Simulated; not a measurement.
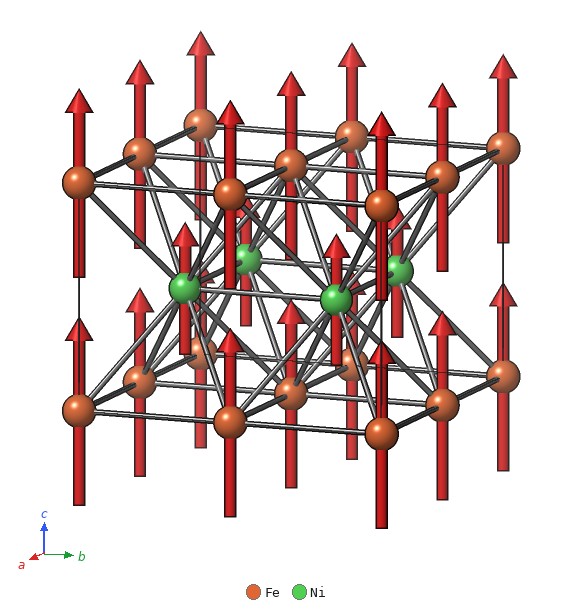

Structure drawing (ball-and-stick), viewed slightly off an axis. The parallelepiped is the simulation cell. Arrows are the site magnetic moments above 0.25 μB; longer means larger, and red and blue are up and down (without spin-orbit coupling the axis itself is arbitrary).

This is the state reached for FeNi. Calculation details: DFT PBE, scalar-relativistic, plane waves, PAW; an energy cutoff of 420 eV, k-points on a 6×6×8 grid, Gaussian smearing of 0.1 eV, collinear spins.

Question: What do the arrows say about the order?

Answer: Ferromagnetic (within this cell). Site moments: 4 Fe +2.7 μB and 4 Ni +0.7 μB. The net spin moment of the whole cell is 13.1 μB, including what lies between the atoms and on sites without an arrow.

The model was built from a structure as deposited in the Crystallography Open Database. Earlier steps of the study may have refined or changed the cell and positions. It went into a calculation with the program.

The PBE single point behind this (8 atoms in its input) needed 60 s of wall time on 2 threads of Arm Neoverse V1, with a peak memory of 0.87 GiB. The host was shared with other jobs. The program was a development build.
